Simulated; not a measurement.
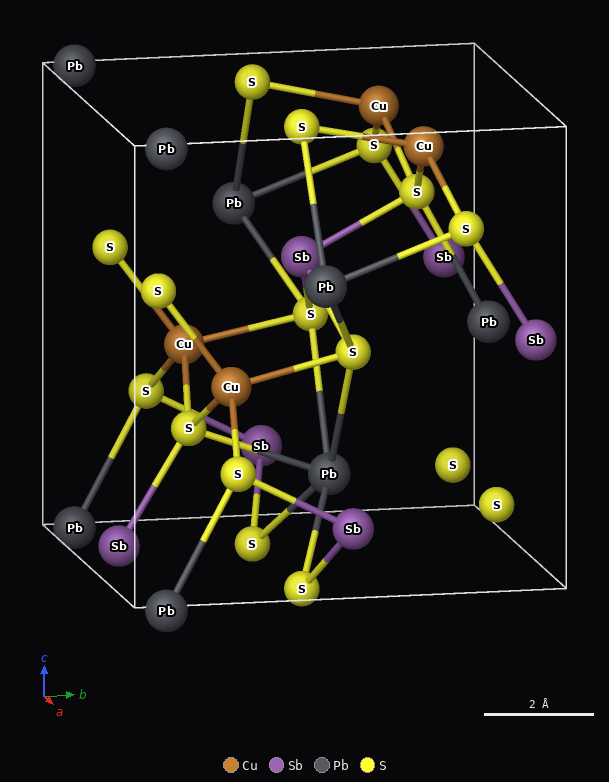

The structure as given in the input (ball-and-stick view of the cell of the calculation, seen slightly off an axis).

# Run report: CuSbPbS₃, geometry relaxation (part 1 of 3)

CuSbPbS₃ (Pmn2₁, 24 atoms in the cell), computed with DFT PBE, scalar-relativistic, plane waves, PAW, no spin polarisation.

The structure derives from an entry of the Crystallography Open Database.

## The input
```yaml
crystal:
  lattice:
    - [7.793, 0.0, 0.0]
    - [0.0, 8.153, 0.0]
    - [0.0, 0.0, 8.692]
  atoms:
    - { symbol: Cu, position: [0.24384, 0.27597, 0.42275] }
    - { symbol: Cu, position: [0.75616, 0.27597, 0.42275] }
    - { symbol: Cu, position: [0.74384, 0.72403, 0.92275] }
    - { symbol: Cu, position: [0.25616, 0.72403, 0.92275] }
    - { symbol: Sb, position: [0.5, 0.0705, 0.04091] }
    - { symbol: Sb, position: [0.0, 0.9295, 0.54091] }
    - { symbol: Sb, position: [0.0, 0.50655, 0.14958] }
    - { symbol: Sb, position: [0.5, 0.49345, 0.64958] }
    - { symbol: Pb, position: [0.0, 0.0738, 0.9905] }
    - { symbol: Pb, position: [0.5, 0.9262, 0.4905] }
    - { symbol: Pb, position: [0.5, 0.55709, 0.17696] }
    - { symbol: Pb, position: [0.0, 0.44291, 0.67696] }
    - { symbol: S, position: [0.0, 0.23995, 0.27917] }
    - { symbol: S, position: [0.5, 0.76005, 0.77917] }
    - { symbol: S, position: [0.5, 0.23187, 0.2886] }
    - { symbol: S, position: [0.0, 0.76813, 0.7886] }
    - { symbol: S, position: [0.23753, 0.10572, 0.6387] }
    - { symbol: S, position: [0.76247, 0.10572, 0.6387] }
    - { symbol: S, position: [0.73753, 0.89428, 0.1387] }
    - { symbol: S, position: [0.26247, 0.89428, 0.1387] }
    - { symbol: S, position: [0.2683, 0.56333, 0.48165] }
    - { symbol: S, position: [0.7317, 0.56333, 0.48165] }
    - { symbol: S, position: [0.7683, 0.43667, 0.98165] }
    - { symbol: S, position: [0.2317, 0.43667, 0.98165] }
basis:
  ecutwfc: 420
kpoints:
  mp_grid: { grid: [4, 4, 4] }
hamiltonian:
  xc: pbe
scf:
  occupations: { method: gaussian, width: 0.1 }
output:
  forces: true
  stress: true
  eigenvalues: true
relax:
  adjacent_minimum: "off"
  f_tol: 0.05
  max_steps: 80
  cell: { stress_tol: 0.5 }
```

Hardware: 8 threads of AMD EPYC (Zen 5), 128 GiB of memory available, shared host.

Run as:
```bash
dft run input.yaml --threads 8 --pin off --max-ram 22528MiB --backend cpu --events-out ev --progress --plain --runs-dir out
```

## Log
```
Engine: dft, x86_64-unknown-linux-gnu
Pseudopotentials: kind: paw
Pseudopotential: Cu, paw, valence charge 19, recommended cutoff 420 eV (normal), Cu.paw
Pseudopotential: Sb, paw, valence charge 15, recommended cutoff 420 eV (normal), Sb.paw
Pseudopotential: Pb, paw, valence charge 14, recommended cutoff 420 eV (normal), Pb.paw
Pseudopotential: S, paw, valence charge 6, recommended cutoff 420 eV (normal), S.paw
Functional definition: PBE
  parameter kappa = 0.804
  parameter beta = 0.06672455060314922
  exchange = pbe_x(kappa = kappa, mu = beta*pi^2/3)
  correlation = pbe_c(beta = beta)
Crystal: 24 atoms, lattice volume = 552.258 Å³
Basis set: ecut = 420 eV, 10809 PW (Γ), exchange–correlation on 108×120×120 points (8 copies of the dense FFT grid, shifted against one another)
Bands: 159, of which v1, the nominal top of the filled ones, is band 132 counted from 1 (131 counted from 0)
Symmetry: 4 space group operations
Space group: Pmn21 (ITA 31), of the structure as read, at distance tolerance 8.2e-5 Å
k-points: 27 of 64 (time reversal used)
Non-local potential: Cu, projectors of the file, l = 0: 3, l = 1: 2, l = 2: 3, l = 3: 1
Non-local potential: Sb, projectors of the file, l = 0: 2, l = 1: 2, l = 2: 2, l = 3: 2
Non-local potential: Pb, projectors of the file, l = 0: 2, l = 1: 2, l = 2: 2, l = 3: 2
Non-local potential: S, projectors of the file, l = 0: 2, l = 1: 2, l = 2: 2
PAW form: soft (Blöchl's): semilocal exchange-correlation on the pseudo side does not see the compensation charge
PAW one-centre angular grid: Cu, 590 points (default); XC on 64 Gauss nodes
PAW one-centre angular grid: Sb, 590 points (default); XC on 64 Gauss nodes
PAW one-centre angular grid: Pb, 590 points (default); XC on 64 Gauss nodes
PAW one-centre angular grid: S, 110 points (default); XC on 64 Gauss nodes
Initial density: superposition of atomic densities (neutral atoms: chi_scale 0, normalization atom), corrected by the library's trained network
Initial wavefunctions: pseudopotential atomic-orbital guess
Functional: x = pbe(κ = 0.804, μ = 0.2195149727645171), c = pbe(β = 0.06672455060314922)
SCF iter   1: F=—  HF=-110897.018366 eV  |F-HF|=—  |Δ(HF+E_count)|=         —  Δρ=2.16e-3  dr2=3.87e-2  ethr=1.77e-3  ⟨swp⟩=7.0  Hψ=17727  notcnv=0  defer=10
preconditioner: auto → Resta (q_TF=auto, 2.413 Å⁻¹)  ε∞=5.3  [insulator: Δε(μ)=0.738 eV  Ē_g=10.578 eV  σ=0.100 eV  W_gap=1.00  n_scr=128 (ndim 8)  ℏωp=21.9 eV  f_vac=0.016  D(μ)=0.00/eV (n_scr^D=0)  ε∞_Penn≈5.3]
SCF iter   2: F=—  HF=-110897.017362 eV  |F-HF|=—  |Δ(HF+E_count)|=   1.00e-3  Δρ=2.10e-3  dr2=1.88e-2  ethr=1.46e-5  ⟨swp⟩=2.0  Hψ=6993  notcnv=0  defer=16
SCF iter   3: F=—  HF=-110897.017385 eV  |F-HF|=—  |Δ(HF+E_count)|=   2.24e-5  Δρ=1.95e-3  dr2=1.89e-2  ethr=7.11e-6  ⟨swp⟩=2.0  Hψ=7308  notcnv=0  defer=16
SCF iter   4: F=—  HF=-110897.014455 eV  |F-HF|=—  |Δ(HF+E_count)|=   2.93e-3  Δρ=3.26e-4  dr2=8.00e-4  ethr=7.11e-6  ⟨swp⟩=2.0  Hψ=4892  notcnv=0  defer=16
SCF iter   5: F=—  HF=-110897.014419 eV  |F-HF|=—  |Δ(HF+E_count)|=   3.54e-5  Δρ=1.64e-4  dr2=1.77e-4  ethr=3.03e-7  ⟨swp⟩=2.0  Hψ=5495  notcnv=0  defer=16
SCF iter   6: F=—  HF=-110897.014415 eV  |F-HF|=—  |Δ(HF+E_count)|=   4.69e-6  Δρ=4.27e-5  dr2=1.39e-5  ethr=6.69e-8  ⟨swp⟩=2.0  Hψ=5365  notcnv=0  defer=16
SCF iter   7: F=—  HF=-110897.014506 eV  |F-HF|=—  |Δ(HF+E_count)|=   9.15e-5  Δρ=3.46e-5  dr2=4.93e-6  ethr=5.26e-9  ⟨swp⟩=2.0  Hψ=5830  notcnv=0  defer=17
SCF iter   8: F=—  HF=-110897.014506 eV  |F-HF|=—  |Δ(HF+E_count)|=   5.13e-7  Δρ=6.10e-6  dr2=1.95e-7  ethr=1.87e-9  ⟨swp⟩=2.0  Hψ=5225  notcnv=0  defer=17
SCF iter   9: F=-110897.014506 eV  HF=-110897.014507 eV  |F-HF|=2.81e-8  |Δ(HF+E_count)|=   2.90e-8  Δρ=3.36e-6  dr2=6.44e-8  ethr=3.79e-11  ⟨swp⟩=10.7  Hψ=20723  notcnv=0
SCF 1 converged in 9 iterations: F = -110897.014506 eV  dr2 = 6.44e-8
  greatest PAW one-centre occupation: 1.000 electrons in one spin orbital (limit 2), on the Cu atom at site 3 (counted from 0), in its partial waves of l = 0
relax step   1: F+E_penalty+E_count = -110897.01450649 eV  Δ(F+E_penalty+E_count) = +0.000e0 eV  max|allowed force component| = 1.152e0 eV/Å  Δτ_max = 0.0000 Å  P = +2.581 GPa  Ω = 552.258 Å³  (9 SCF iters, dr2 threshold 1.00e-7 eV, accepted)
Crystal: 24 atoms, lattice volume = 599.818 Å³
Basis set: ecut = 420 eV, 11723 PW (Γ), exchange–correlation on 108×120×120 points (8 copies of the dense FFT grid, shifted against one another)
Initial density: handed on by an earlier stage of this run
Initial wavefunctions: those handed on with the density
iter 1 solved again at ethr=1.03e-4 eV; its pass at ethr=3.10e-3 eV (dr2=2.71e-1 eV) is discarded
SCF iter   1: F=—  HF=-110897.350169 eV  |F-HF|=—  |Δ(HF+E_count)|=         —  Δρ=6.95e-3  dr2=2.76e-1  ethr=1.03e-4  ⟨swp⟩=2.3  Hψ=21683  notcnv=0
preconditioner: auto → Resta (q_TF=auto, 2.380 Å⁻¹)  ε∞=5.1  [insulator: Δε(μ)=0.709 eV  Ē_g=10.326 eV  σ=0.100 eV  W_gap=1.00  n_scr=146 (ndim 8)  ℏωp=21.0 eV  f_vac=0.046  D(μ)=0.00/eV (n_scr^D=0)  ε∞_Penn≈5.1]
SCF iter   2: F=—  HF=-110897.313295 eV  |F-HF|=—  |Δ(HF+E_count)|=   3.69e-2  Δρ=5.05e-3  dr2=1.18e-1  ethr=1.03e-4  ⟨swp⟩=2.0  Hψ=5514  notcnv=0
SCF iter   3: F=—  HF=-110897.325586 eV  |F-HF|=—  |Δ(HF+E_count)|=   1.23e-2  Δρ=6.44e-3  dr2=1.72e-1  ethr=4.48e-5  ⟨swp⟩=2.0  Hψ=8576  notcnv=0
SCF iter   4: F=—  HF=-110897.296490 eV  |F-HF|=—  |Δ(HF+E_count)|=   2.91e-2  Δρ=8.48e-4  dr2=5.03e-3  ethr=4.48e-5  ⟨swp⟩=2.0  Hψ=6105  notcnv=0
SCF iter   5: F=—  HF=-110897.297248 eV  |F-HF|=—  |Δ(HF+E_count)|=   7.58e-4  Δρ=3.12e-4  dr2=6.13e-4  ethr=1.91e-6  ⟨swp⟩=2.2  Hψ=5596  notcnv=0
SCF iter   6: F=—  HF=-110897.297424 eV  |F-HF|=—  |Δ(HF+E_count)|=   1.76e-4  Δρ=7.36e-5  dr2=4.42e-5  ethr=2.32e-7  ⟨swp⟩=2.0  Hψ=5466  notcnv=0
SCF iter   7: F=—  HF=-110897.297460 eV  |F-HF|=—  |Δ(HF+E_count)|=   3.59e-5  Δρ=8.42e-5  dr2=3.23e-5  ethr=1.67e-8  ⟨swp⟩=2.0  Hψ=5625  notcnv=0
SCF iter   8: F=-110897.297459 eV  HF=-110897.297459 eV  |F-HF|=2.81e-7  |Δ(HF+E_count)|=   6.49e-7  Δρ=1.31e-5  dr2=1.20e-6  ethr=9.09e-10  ⟨swp⟩=8.6  Hψ=23323  notcnv=0
SCF 2 converged in 8 iterations: F = -110897.297459 eV  dr2 = 1.20e-6
  greatest PAW one-centre occupation: 1.000 electrons in one spin orbital (limit 2), on the Cu atom at site 2 (counted from 0), in its partial waves of l = 0
relax step   2: F+E_penalty+E_count = -110897.29745872 eV  Δ(F+E_penalty+E_count) = -2.830e-1 eV  max|allowed force component| = 3.637e-1 eV/Å  Δτ_max = 0.1673 Å  P = -0.922 GPa  Ω = 599.818 Å³  energy of the carried Pulay correction = -8.754e-3 eV  (8 SCF iters, dr2 threshold 2.40e-6 eV, accepted)
Crystal: 24 atoms, lattice volume = 587.534 Å³
Basis set: ecut = 420 eV, 11501 PW (Γ), exchange–correlation on 108×120×120 points (8 copies of the dense FFT grid, shifted against one another)
iter 1 solved again at ethr=1.29e-5 eV; its pass at ethr=3.10e-3 eV (dr2=3.41e-2 eV) is discarded
SCF iter   1: F=—  HF=-110897.416537 eV  |F-HF|=—  |Δ(HF+E_count)|=         —  Δρ=2.64e-3  dr2=3.43e-2  ethr=1.29e-5  ⟨swp⟩=2.4  Hψ=21373  notcnv=0
preconditioner: auto → Resta (q_TF=auto, 2.388 Å⁻¹)  ε∞=5.2  [insulator: Δε(μ)=0.698 eV  Ē_g=10.377 eV  σ=0.100 eV  W_gap=1.00  n_scr=142 (ndim 8)  ℏωp=21.2 eV  f_vac=0.031  D(μ)=0.00/eV (n_scr^D=0)  ε∞_Penn≈5.2]
SCF iter   2: F=—  HF=-110897.412197 eV  |F-HF|=—  |Δ(HF+E_count)|=   4.34e-3  Δρ=1.55e-3  dr2=1.06e-2  ethr=1.29e-5  ⟨swp⟩=1.7  Hψ=5135  notcnv=0
SCF iter   3: F=—  HF=-110897.416765 eV  |F-HF|=—  |Δ(HF+E_count)|=   4.57e-3  Δρ=2.84e-3  dr2=3.20e-2  ethr=4.03e-6  ⟨swp⟩=2.0  Hψ=7857  notcnv=0  recentre
SCF iter   4: F=—  HF=-110897.411083 eV  |F-HF|=—  |Δ(HF+E_count)|=   5.68e-3  Δρ=3.49e-4  dr2=6.24e-4  ethr=4.03e-6  ⟨swp⟩=2.0  Hψ=7857  notcnv=0
SCF iter   5: F=—  HF=-110897.410691 eV  |F-HF|=—  |Δ(HF+E_count)|=   3.91e-4  Δρ=8.92e-5  dr2=5.23e-5  ethr=2.36e-7  ⟨swp⟩=2.7  Hψ=6232  notcnv=0
SCF iter   6: F=—  HF=-110897.410713 eV  |F-HF|=—  |Δ(HF+E_count)|=   2.16e-5  Δρ=3.65e-5  dr2=7.10e-6  ethr=1.98e-8  ⟨swp⟩=2.0  Hψ=6013  notcnv=0
SCF iter   7: F=-110897.410716 eV  HF=-110897.410716 eV  |F-HF|=7.20e-8  |Δ(HF+E_count)|=   3.30e-6  Δρ=9.30e-6  dr2=5.76e-7  ethr=9.09e-10  ⟨swp⟩=6.7  Hψ=17992  notcnv=0
SCF 3 converged in 7 iterations: F = -110897.410716 eV  dr2 = 5.76e-7
  greatest PAW one-centre occupation: 1.000 electrons in one spin orbital (limit 2), on the Cu atom at site 0 (counted from 0), in its partial waves of l = 0
relax step   3: F+E_penalty+E_count = -110897.41071636 eV  Δ(F+E_penalty+E_count) = -1.133e-1 eV  max|allowed force component| = 1.361e-1 eV/Å  Δτ_max = 0.0679 Å  P = -0.178 GPa  Ω = 587.534 Å³  energy of the carried Pulay correction = -6.563e-3 eV  (7 SCF iters, dr2 threshold 2.40e-6 eV, accepted)
Crystal: 24 atoms, lattice volume = 586.166 Å³
Basis set: ecut = 420 eV, 11485 PW (Γ), exchange–correlation on 108×120×120 points (8 copies of the dense FFT grid, shifted against one another)
iter 1 solved again at ethr=9.88e-7 eV; its pass at ethr=3.10e-3 eV (dr2=2.61e-3 eV) is discarded
SCF iter   1: F=—  HF=-110897.423540 eV  |F-HF|=—  |Δ(HF+E_count)|=         —  Δρ=6.41e-4  dr2=2.33e-3  ethr=9.88e-7  ⟨swp⟩=3.0  Hψ=20476  notcnv=0
preconditioner: auto → Resta (q_TF=auto, 2.389 Å⁻¹)  ε∞=5.2  [insulator: Δε(μ)=0.702 eV  Ē_g=10.391 eV  σ=0.100 eV  W_gap=1.00  n_scr=142 (ndim 8)  ℏωp=21.3 eV  f_vac=0.032  D(μ)=0.00/eV (n_scr^D=0)  ε∞_Penn≈5.2]
SCF iter   2: F=—  HF=-110897.423236 eV  |F-HF|=—  |Δ(HF+E_count)|=   3.04e-4  Δρ=3.47e-4  dr2=6.54e-4  ethr=8.84e-7  ⟨swp⟩=1.1  Hψ=4411  notcnv=0
SCF iter   3: F=—  HF=-110897.422903 eV  |F-HF|=—  |Δ(HF+E_count)|=   3.33e-4  Δρ=3.14e-4  dr2=4.04e-4  ethr=2.48e-7  ⟨swp⟩=2.0  Hψ=6881  notcnv=0
SCF iter   4: F=—  HF=-110897.422850 eV  |F-HF|=—  |Δ(HF+E_count)|=   5.35e-5  Δρ=1.49e-4  dr2=9.00e-5  ethr=1.53e-7  ⟨swp⟩=2.0  Hψ=7766  notcnv=0
SCF iter   5: F=—  HF=-110897.422841 eV  |F-HF|=—  |Δ(HF+E_count)|=   8.98e-6  Δρ=4.21e-5  dr2=8.55e-6  ethr=3.41e-8  ⟨swp⟩=2.0  Hψ=5056  notcnv=0
SCF iter   6: F=-110897.422842 eV  HF=-110897.422842 eV  |F-HF|=6.68e-8  |Δ(HF+E_count)|=   6.69e-7  Δρ=1.07e-5  dr2=6.46e-7  ethr=4.38e-10  ⟨swp⟩=4.5  Hψ=16053  notcnv=0
SCF 4 converged in 6 iterations: F = -110897.422842 eV  dr2 = 6.46e-7
relax step   4: F+E_penalty+E_count = -110897.42284159 eV  Δ(F+E_penalty+E_count) = -1.213e-2 eV  max|allowed force component| = 5.049e-2 eV/Å  Δτ_max = 0.0184 Å  P = +0.007 GPa  Ω = 586.166 Å³  energy of the carried Pulay correction = -6.316e-3 eV  (6 SCF iters, dr2 threshold 1.16e-6 eV, accepted)
Crystal: 24 atoms, lattice volume = 594.263 Å³
Basis set: ecut = 420 eV, 11643 PW (Γ), exchange–correlation on 108×120×120 points (8 copies of the dense FFT grid, shifted against one another)
iter 1 solved again at ethr=1.08e-5 eV; its pass at ethr=3.10e-3 eV (dr2=2.84e-2 eV) is discarded
SCF iter   1: F=—  HF=-110897.435809 eV  |F-HF|=—  |Δ(HF+E_count)|=         —  Δρ=2.57e-3  dr2=2.93e-2  ethr=1.08e-5  ⟨swp⟩=2.0  Hψ=22918  notcnv=0
preconditioner: auto → Resta (q_TF=auto, 2.383 Å⁻¹)  ε∞=5.1  [insulator: Δε(μ)=0.672 eV  Ē_g=10.374 eV  σ=0.100 eV  W_gap=1.00  n_scr=140 (ndim 8)  ℏωp=21.1 eV  f_vac=0.040  D(μ)=0.00/eV (n_scr^D=0)  ε∞_Penn≈5.1]
SCF iter   2: F=—  HF=-110897.432646 eV  |F-HF|=—  |Δ(HF+E_count)|=   3.16e-3  Δρ=1.48e-3  dr2=9.28e-3  ethr=1.08e-5  ⟨swp⟩=2.0  Hψ=7317  notcnv=0
SCF iter   3: F=—  HF=-110897.437391 eV  |F-HF|=—  |Δ(HF+E_count)|=   4.74e-3  Δρ=2.70e-3  dr2=2.94e-2  ethr=3.52e-6  ⟨swp⟩=2.0  Hψ=7857  notcnv=0  recentre
SCF iter   4: F=—  HF=-110897.432097 eV  |F-HF|=—  |Δ(HF+E_count)|=   5.29e-3  Δρ=2.89e-4  dr2=4.63e-4  ethr=3.52e-6  ⟨swp⟩=2.0  Hψ=7857  notcnv=0
SCF iter   5: F=—  HF=-110897.432145 eV  |F-HF|=—  |Δ(HF+E_count)|=   4.80e-5  Δρ=7.43e-5  dr2=2.86e-5  ethr=1.75e-7  ⟨swp⟩=2.4  Hψ=6493  notcnv=0
SCF iter   6: F=—  HF=-110897.431947 eV  |F-HF|=—  |Δ(HF+E_count)|=   1.97e-4  Δρ=2.51e-5  dr2=3.83e-6  ethr=1.08e-8  ⟨swp⟩=2.0  Hψ=6127  notcnv=0
SCF iter   7: F=—  HF=-110897.431950 eV  |F-HF|=—  |Δ(HF+E_count)|=   2.34e-6  Δρ=9.95e-6  dr2=5.62e-7  ethr=1.45e-9  ⟨swp⟩=2.0  Hψ=6021  notcnv=0
SCF iter   8: F=-110897.431950 eV  HF=-110897.431950 eV  |F-HF|=2.03e-8  |Δ(HF+E_count)|=   1.70e-7  Δρ=4.32e-6  dr2=1.00e-7  ethr=6.03e-11  ⟨swp⟩=6.4  Hψ=17671  notcnv=0
SCF 5 converged in 8 iterations: F = -110897.431950 eV  dr2 = 1.00e-7
  greatest PAW one-centre occupation: 1.000 electrons in one spin orbital (limit 2), on the Cu atom at site 1 (counted from 0), in its partial waves of l = 0
relax step   5: F+E_penalty+E_count = -110897.43194985 eV  Δ(F+E_penalty+E_count) = -9.108e-3 eV  max|allowed force component| = 6.831e-2 eV/Å  Δτ_max = 0.0582 Å  P = -0.149 GPa  Ω = 594.263 Å³  energy of the carried Pulay correction = -7.769e-3 eV  (8 SCF iters, dr2 threshold 1.59e-7 eV, accepted)
Crystal: 24 atoms, lattice volume = 592.904 Å³
Basis set: ecut = 420 eV, 11599 PW (Γ), exchange–correlation on 108×120×120 points (8 copies of the dense FFT grid, shifted against one another)
iter 1 solved again at ethr=1.89e-6 eV; its pass at ethr=3.10e-3 eV (dr2=4.99e-3 eV) is discarded
```

Time and hardware: the PBE cell relaxation behind this (24 atoms in its input) took 1.8 min of wall time on 8 threads of AMD EPYC 9R45 (Zen 5). The machine was shared with other jobs. The program was a development build.
